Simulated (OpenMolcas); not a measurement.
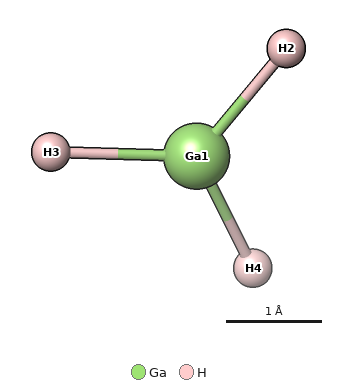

Fig. 1: The structure as given in the input (ball-and-stick view, seen at an oblique angle; atoms are numbered from 1 in the order of the input). Sticks mark near contacts. Bond lengths as drawn: Ga–H 1.57 Å.

# Single-point calculation of GaH$_{3}$

The run: single-point calculation of GaH$_{3}$, multiplicity 3. Method and program: B3LYP/6-31G*, UKS (OpenMolcas 26.06).

The geometry is that of the parent species in another charge or spin state. The geometry comes from this level: PBE0-D4/def2-TZVP.

## Input file
```
* GaH3 Kohn-Sham DFT
&GATEWAY
BasLib=$CurrDir
Coord
4
bohr
Ga     0.02532233    -0.02815692    -0.00869274
H      2.36669300     0.64968784     1.67750988
H     -1.04331779    -2.79263727    -0.01833034
H     -1.24419568     2.05734483    -1.68884824
Basis=6-31Gs
Group=NoSym
&SEWARD
GridInput
Grid=UltraFine
End of Grid
&SCF
UHF
Spin=3
KSDFT=B3LYP
Thresholds=1e-10 1e-07 1e-07 1e-05
PrOrbitals=1 1
```

Launched with:
```bash
export MOLCAS_MEM=1860
pymolcas mol.inp > mol.log
```

## Output
```
--- Start Module: gateway ---

                                              &GATEWAY

                       available to each process: 1.9 GB of memory, 1 thread

 Basis Set     1 Label: GA.6-31GS
 Basis set is read from library:.
 basistype.tbl is not found

 Basis Set     2 Label: H.6-31GS
 Basis set is read from library:.
 basistype.tbl is not found

++    Symmetry information:
      ---------------------

                    Character Table for C1

                             E
                    a        1  x, y, xy, Rz, z, xz, Ry, yz, Rx, I
--

++    Basis set information:
      ----------------------

      Basis set label: GA.6-31GS.........

      Electronic valence basis set:
      ------------------
      Associated Effective Charge  31.000000 au
      Associated Actual Charge     31.000000 au
      Nuclear Model: Point charge

      Shell  nPrim  nBasis  Cartesian Spherical Contaminant
         s      22       5        X
         p      16       4        X
         d       5       3        X

      Basis set label: H.6-31GS.........

      Electronic valence basis set:
      ------------------
      Associated Effective Charge   1.000000 au
      Associated Actual Charge      1.000000 au
      Nuclear Model: Point charge

      Shell  nPrim  nBasis  Cartesian Spherical Contaminant
         s       4       2        X
--

++    Molecular structure info:
      -------------------------

                    ************************************************
                    **** Cartesian Coordinates / bohr, angstrom ****
                    ************************************************

     Center  Label                x              y              z                     x              y              z
        1      GA1              0.025322      -0.028157      -0.008693              0.013400      -0.014900      -0.004600
        2      H2               2.366693       0.649688       1.677510              1.252400       0.343800       0.887700
        3      H3              -1.043318      -2.792637      -0.018330             -0.552100      -1.477800      -0.009700
        4      H4              -1.244196       2.057345      -1.688848             -0.658400       1.088700      -0.893700

                    ***************************************
                    *    InterNuclear Distances / bohr    *
                    ***************************************

               1 GA1           2 H2            3 H3            4 H4
    1 GA1      0.000000
    2 H2       2.963911        0.000000
    3 H3       2.963855        5.133581        0.000000
    4 H4       2.963767        5.133457        5.133547        0.000000

                    *******************************************
                    *    InterNuclear Distances / angstrom    *
                    *******************************************

               1 GA1           2 H2            3 H3            4 H4
    1 GA1      0.000000
    2 H2       1.568434        0.000000
    3 H3       1.568404        2.716574        0.000000
    4 H4       1.568358        2.716509        2.716556        0.000000

                    **************************************
                    *    Valence Bond Angles / degree    *
                    **************************************
                          Atom centers                 Phi
                      2 H2       1 GA1      3 H3       120.00
                      2 H2       1 GA1      4 H4       120.00
                      3 H3       1 GA1      4 H4       120.00
--

            Nuclear Potential Energy             31.96255842 au

--- Stop Module: gateway /rc=_RC_ALL_IS_WELL_ ---

--- Start Module: seward ---

                                              &SEWARD

                       available to each process: 1.9 GB of memory, 1 thread

               SEWARD will generate:
                  Multipole Moment integrals up to order  2
                  Kinetic Energy integrals
                  Nuclear Attraction integrals (point charge)
                  One-Electron Hamiltonian integrals
                  Velocity integrals
                  Orbital angular momentum around (  0.0254  -0.0282  -0.0087 )
                  Velocity quadrupole around (  0.0254  -0.0282  -0.0087 )
                  Two-Electron Repulsion integrals

                   Integrals are discarded if absolute value <: 1.00E-14
                   Integral cutoff threshold is set to       <: 1.00E-16

            Nuclear Potential Energy             31.96255842 au

      Basis set specifications :
      Symmetry species         a
      Basis functions           41

--- Stop Module: seward /rc=_RC_ALL_IS_WELL_ ---
--- Module seward spent 1 second ---

--- Start Module: scf ---

                                                &SCF

                       available to each process: 1.9 GB of memory, 1 thread

++    Input section:
      --------------

      Header of the integral files:

      Cartesian coordinates in angstrom:
      -----------------------------------------------------
      No.  Label        X            Y            Z
      -----------------------------------------------------
       1   GA1        0.01340000  -0.01490000  -0.00460000
       2   H2         1.25240000   0.34380000   0.88770000
       3   H3        -0.55210000  -1.47780000  -0.00970000
       4   H4        -0.65840000   1.08870000  -0.89370000
      -----------------------------------------------------
      Nuclear repulsion energy =   31.96255842
--

++    Orbital specifications:
      -----------------------

      Symmetry species               1
                                     a
      Frozen orbitals                0
      Start temperature = 0.500
      End temperature   = 0.010
      Temperature Factor= 0.460
      Deleted orbitals               0
      Total number of orbitals      41
      Number of basis functions     41
--

      Molecular charge                           0.000

      Numerical integration parameters
      --------------------------------
      Radial quadrature type:                         MHL
      Size of radial grid:                            99
      Lebedev angular grid:                           41
      Angular grid pruned with the crowding factor:  1.00E+10
                                 and fading factor:  1.00E+01
      Screening threshold for integral computation:   1.00E-11
      Radial quadrature accuracy:                     1.00E-25
      Maximum batch size:                             128
      AO values are stored on disk
      The same grid will be used for all iterations.

      DFT functional specifications
      -----------------------------
      Using Libxc version: 6.2.2
      Please cite the following reference:
      S. Lehtola, C. Steigemann, M. J.T. Oliveira, and M. A.L. Marques.,  SoftwareX 7, 1–5 (2018) doi:10.1016/j.softx.2017.11.002

      * B3LYP

++    Optimization specifications:
      ----------------------------

      SCF Algorithm: Conventional USCF
      D(i)-D(i-1) density differences are used
      Number of density matrices in core                 5
      Maximum number of NDDO SCF iterations            400
      Maximum number of HF SCF iterations              400
      Threshold for SCF energy change             1.00E-10
      Threshold for density matrix                1.00E-07
      Threshold for Fock matrix                   1.00E-07
      Threshold for linear dependence             1.00E-09
      Threshold at which DIIS is turned on        1.50E-01
      Maximum depth in the DIIS procedure                5
      Maximum depth in the BFGS Hessian update          30
      Threshold at which QNR/C2DIIS is turned on  7.50E-02
      Threshold for Norm(delta) (QNR/C2DIIS)      1.00E-05
      All orbitals punched on: UHFORB
--

      Input vectors read from INPORB
      Orbital file label: *Guess orbitals

++ Convergence information
                               UHF B3LYP      iterations: Energy and convergence statistics

Iter     Tot. B3LYP      One-elec.       Two-elec.     Energy      Max Dij or  Max Fij      DNorm      TNorm      AccCon     Time
         Energy          Energy          Energy        Change      Delta Norm                                                in Sec.

 The total and one-electron energies are shifted by a value of      1000. a.u.

   1  -920.254419361 -1752.426590113   800.209612334   0.00E+00    3.24E-01*   1.26E+01*    3.54E+01   4.17E+02   None         1.
   2  -923.297724207 -1851.776937392   896.516654766  -3.04E+00*   6.22E-01*   6.46E-01*    3.32E+01   4.43E+02   EDIIS        1.
   3  -911.987313446 -1646.113604169   702.163732305   1.13E+01*   2.46E-01*   2.07E-01*    6.78E+00   3.88E+02   EDIIS        1.
   4  -925.739975950 -1786.431706077   828.729171708  -1.38E+01*   2.85E-01*   3.99E-01*    3.58E+00   4.26E+02   EDIIS        1.
   5  -925.625876971 -1835.449884770   877.861449380   1.14E-01*   1.31E-01*   2.10E-01*    1.92E+00   4.38E+02   EDIIS        1.
   6  -926.205992302 -1808.854179593   850.685628872  -5.80E-01*   1.78E-02*   1.45E-02*    1.10E+00   4.32E+02   EDIIS        1.
   7  -926.206168450 -1807.297570575   849.128843706  -1.76E-04*   1.58E-02*   1.01E-02*    8.72E-02   4.31E+02   EDIIS        1.
   8  -926.206844472 -1808.707674277   850.538271386  -6.76E-04*   5.83E-03*   4.76E-03*    4.82E-02   4.31E+02   EDIIS        1.
   9  -926.206876224 -1807.956299685   849.786865042  -3.18E-05*   3.50E-03*   2.44E-03*    2.82E-02   4.31E+02   EDIIS        1.
  10  -926.206962607 -1808.332969978   850.163448953  -8.64E-05*   1.90E-02*   1.70E-03*    1.99E-02   4.31E+02   EDIIS        1.
  11  -926.207266494 -1808.255678313   850.085853401  -3.04E-04*   4.36E-01*   2.21E-02*    2.82E-01   4.31E+02   EDIIS        1.
  12  -926.205362169 -1808.370809167   850.202888579   1.90E-03*   3.04E-01*   1.72E-02*    6.43E-01   4.31E+02   EDIIS        1.
  13  -926.211262906 -1808.332209545   850.158388220  -5.90E-03*   1.78E-01*   1.57E-02*    4.45E-01   4.31E+02   EDIIS        1.

       Fermi aufbau procedure completed!
      nOcc(alpha)=   18
      nOcc(beta) =   16

  14  -926.215636879 -1808.291677357   850.113482059  -4.37E-03*   6.45E-02*   7.93E-03*    1.83E-01   4.31E+02   EDIIS        1.
  15  -926.216242814 -1808.367067984   850.188266751  -6.06E-04*   2.03E-02*   2.78E-03*    1.14E-01   4.31E+02   c2DIIS       1.
  16  -926.216547067 -1808.303352361   850.124246875  -3.04E-04*   2.69E-02*   1.04E-03*    2.79E-02   4.31E+02   QNRc2DIIS    1.
  17  -926.216553650 -1808.360044862   850.180932794  -6.58E-06*   1.63E-02*   1.26E-03*    2.18E-02   4.31E+02   QNRc2DIIS    1.
  18  -926.216569490 -1808.334796575   850.155668667  -1.58E-05*   2.35E-03*   1.12E-04*    1.31E-02   4.31E+02   QNRc2DIIS    1.
  19  -926.216569626 -1808.317504419   850.138376374  -1.36E-07*   7.94E-04*   1.54E-04*    2.60E-03   4.31E+02   QNRc2DIIS    1.
  20  -926.216569753 -1808.329899140   850.150770968  -1.26E-07*   1.23E-03*   4.44E-05*    9.94E-04   4.31E+02   QNRc2DIIS    1.
  21  -926.216569788 -1808.327620859   850.148492652  -3.58E-08*   2.49E-03*   2.65E-05*    9.23E-04   4.31E+02   QNRc2DIIS    1.
  22  -926.216569840 -1808.327764317   850.148636058  -5.20E-08*   5.48E-03*   4.13E-05*    1.83E-03   4.31E+02   QNRc2DIIS    1.
  23  -926.216569924 -1808.327190641   850.148062298  -8.40E-08*   6.95E-03*   4.15E-05*    4.07E-03   4.31E+02   QNRc2DIIS    1.
  24  -926.216569990 -1808.328532972   850.149404563  -6.59E-08*   1.80E-04*   8.73E-06*    5.36E-03   4.31E+02   QNRc2DIIS    1.
  25  -926.216569992 -1808.327868234   850.148739823  -1.32E-09*   8.54E-05*   4.96E-06*    2.63E-04   4.31E+02   QNRc2DIIS    1.
  26  -926.216569992 -1808.327964894   850.148836484  -1.67E-10*   1.21E-05*   3.54E-07*    9.10E-05   4.31E+02   QNRc2DIIS    1.
  27  -926.216569992 -1808.327979671   850.148851260  -5.46E-12    1.49E-06    7.88E-08     1.19E-05   4.31E+02   QNRc2DIIS    1.

       Convergence after  27 Iterations
--

 *****************************************************************************************************************************
 *                                             SCF/KS-DFT Program, Final results                                             *
 *                                                       Final Results                                                       *
 *****************************************************************************************************************************

::    Total KS-DFT energy                           -1926.2165699917
      One-electron energy                           -2808.3279796710
      Two-electron energy                             850.1488512605
      Nuclear repulsion energy                         31.9625584188
      Kinetic energy (interpolated)                  1922.1732972808
      Virial theorem                                    1.0021034902
      Total spin, S(S+1)                                2.0044369636
      Total spin, S                                     1.0014782595
      Max non-diagonal density matrix element           0.0000013288
      Max non-diagonal Fock matrix element              0.0000000496

      All orbitals with orbital energies smaller than  E(LUMO)+0.5 are printed

++    Molecular orbitals:
      -------------------

      Title: UKS-DFT orbitals (alpha)

      Molecular orbitals for symmetry species 1: a

          Orbital            1         2         3         4         5         6         7         8         9        10
          Energy         -372.5891  -45.9750  -40.7312  -40.7302  -40.7290   -5.5387   -3.8250   -3.8180   -3.8172   -0.8624
          Occ. No.          1.0000    1.0000    1.0000    1.0000    1.0000    1.0000    1.0000    1.0000    1.0000    1.0000

          Orbital           11        12        13        14        15        16        17        18        19        20
          Energy           -0.8574   -0.8533   -0.8500   -0.8467   -0.5254   -0.3980   -0.3419   -0.1440    0.0008    0.0427
          Occ. No.          1.0000    1.0000    1.0000    1.0000    1.0000    1.0000    1.0000    1.0000    0.0000    0.0000

          Orbital           21        22        23        24        25        26        27        28
          Energy            0.0544    0.0591    0.1293    0.1315    0.1451    0.3627    0.3791    0.4916
          Occ. No.          0.0000    0.0000    0.0000    0.0000    0.0000    0.0000    0.0000    0.0000

--

      All orbitals with orbital energies smaller than  E(LUMO)+0.5 are printed

++    Molecular orbitals:
      -------------------

      Title: UKS-DFT orbitals (beta)

      Molecular orbitals for symmetry species 1: a

          Orbital            1         2         3         4         5         6         7         8         9        10
          Energy         -372.5881  -45.9743  -40.7296  -40.7286  -40.7283   -5.5365   -3.8220   -3.8157   -3.8146   -0.8551
          Occ. No.          1.0000    1.0000    1.0000    1.0000    1.0000    1.0000    1.0000    1.0000    1.0000    1.0000

          Orbital           11        12        13        14        15        16        17        18        19        20
          Energy           -0.8550   -0.8491   -0.8465   -0.8436   -0.4603   -0.3138   -0.2747   -0.0566    0.0399    0.0618
          Occ. No.          1.0000    1.0000    1.0000    1.0000    1.0000    1.0000    0.0000    0.0000    0.0000    0.0000

          Orbital           21        22        23        24        25
          Energy            0.0627    0.0755    0.1526    0.1537    0.1554
          Occ. No.          0.0000    0.0000    0.0000    0.0000    0.0000

--

++    Molecular charges:
      ------------------

      Mulliken charges per centre and basis function type
      ---------------------------------------------------

                            GA1                     H2                      H3                      H4
                     alpha        beta       alpha        beta       alpha        beta       alpha        beta
      1s           3.6590      3.6983      0.6357      0.1386      0.5007      0.3981      0.5007      0.3982
      2px          2.5709      2.0034      0.0000      0.0000      0.0000      0.0000      0.0000      0.0000
      2pz          2.7134      2.0453      0.0000      0.0000      0.0000      0.0000      0.0000      0.0000
      2py          2.4230      2.3698      0.0000      0.0000      0.0000      0.0000      0.0000      0.0000
      d200         0.6555      0.6421      0.0000      0.0000      0.0000      0.0000      0.0000      0.0000
      d110         1.0138      1.0089      0.0000      0.0000      0.0000      0.0000      0.0000      0.0000
      d101         1.0117      1.0058      0.0000      0.0000      0.0000      0.0000      0.0000      0.0000
      d020         0.6566      0.6490      0.0000      0.0000      0.0000      0.0000      0.0000      0.0000
      d011         1.0094      1.0030      0.0000      0.0000      0.0000      0.0000      0.0000      0.0000
      d002         0.6497      0.6395      0.0000      0.0000      0.0000      0.0000      0.0000      0.0000
      Total       16.3629     15.0650      0.6357      0.1386      0.5007      0.3981      0.5007      0.3982
      Total             31.4279                  0.7743                  0.8989                  0.8989

      Charge           -0.4279                  0.2257                  0.1011                  0.1011

      Total electronic charge=   34.000000

      Total            charge=   -0.000000
--

++    Molecular orbitals:
      -------------------

      Title: Natural orbitals

      Molecular orbitals for symmetry species 1: a

          Orbital            1         2         3         4         5         6         7         8         9        10
          Energy         -372.5886  -45.9744  -40.7279  -40.7292  -40.7285   -5.5352   -3.8150   -3.8153   -3.8117   -0.8492
          Occ. No.          2.0000    2.0000    2.0000    2.0000    2.0000    2.0000    2.0000    2.0000    2.0000    2.0000

          Orbital           11        12        13        14        15        16        17        18        19        20
          Energy           -0.8658   -0.8451   -0.8523   -0.8441   -0.3364   -0.5021   -0.3374   -0.0992    0.2876    0.1892
          Occ. No.          2.0000    2.0000    2.0000    1.9999    1.9996    1.9983    1.0000    1.0000    0.0017    0.0004

          Orbital           21        22        23        24        25        26        27        28        29        30
          Energy            0.3054    0.3990    0.4115    0.4813    0.6737    2.1010    0.6264    2.7688    0.5979    3.5578
          Occ. No.          0.0001    0.0000    0.0000    0.0000    0.0000    0.0000    0.0000    0.0000    0.0000    0.0000

          Orbital           31        32        33        34        35        36        37        38        39        40
          Energy           67.1656    2.4312    1.0219    1.1755    1.6231    0.7628    2.2998    1.7238    2.3151    2.3147
          Occ. No.          0.0000    0.0000    0.0000    0.0000    0.0000    0.0000    0.0000    0.0000    0.0000    0.0000

          Orbital           41
          Energy            2.7920
          Occ. No.          0.0000

--

++    Molecular properties:
      ---------------------

      Charge (e):
                      =   -0.0000
      Dipole Moment (debye):
      Origin of the operator (angstrom)=    0.0134   -0.0149   -0.0046
                   X=  9.7234E-01               Y=  2.7985E-01               Z=  6.9654E-01           Total=  1.2284E+00
      Quadrupole Moment (debye*angstrom):
      Origin of the operator (angstrom)=    0.0134   -0.0149   -0.0046
                  XX= -1.9185E+01              XY=  1.2850E+00              XZ=  3.5689E+00              YY= -2.0492E+01
                  YZ= -7.3922E-02              ZZ= -2.1165E+01
      In traceless form (debye*angstrom)
                  XX=  1.6429E+00              XY=  1.9276E+00              XZ=  5.3534E+00              YY= -3.1688E-01
                  YZ= -1.1088E-01              ZZ= -1.3260E+00
--

--- Stop Module: scf /rc=_RC_ALL_IS_WELL_ ---
--- Module scf spent 22 seconds ---

.##################.
.# Happy landing! #.
.##################.

    Timing: Wall=24.45 User=21.87 System=2.41
```

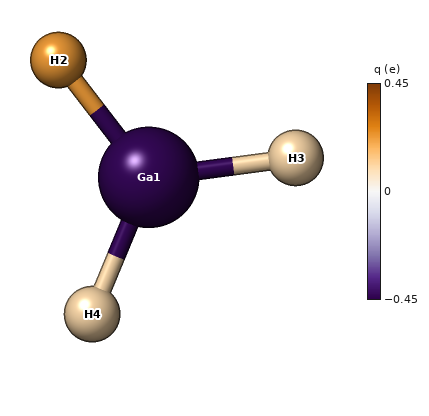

Fig. 2: Mulliken charges, as the colour of each atom (ball-and-stick view, seen on its broad side; atoms are numbered from 1 in the order of the input). By element: Ga −0.43 and H +0.10 to +0.23 e.

## Key numbers

| quantity | value |
| --- | --- |
| outcome | converged |
| total energy | −1926.216570 hartree |
| basis functions | 41 |
| ⟨S²⟩ | 2.004 |
| dipole moment | 1.23 debye |
| hardware | 1 thread of Intel Xeon @ 2.50GHz (Skylake/Cascade Lake), 176 GiB of memory available, shared host |
| wall time | 25 s |
| peak memory | 0.38 GiB |
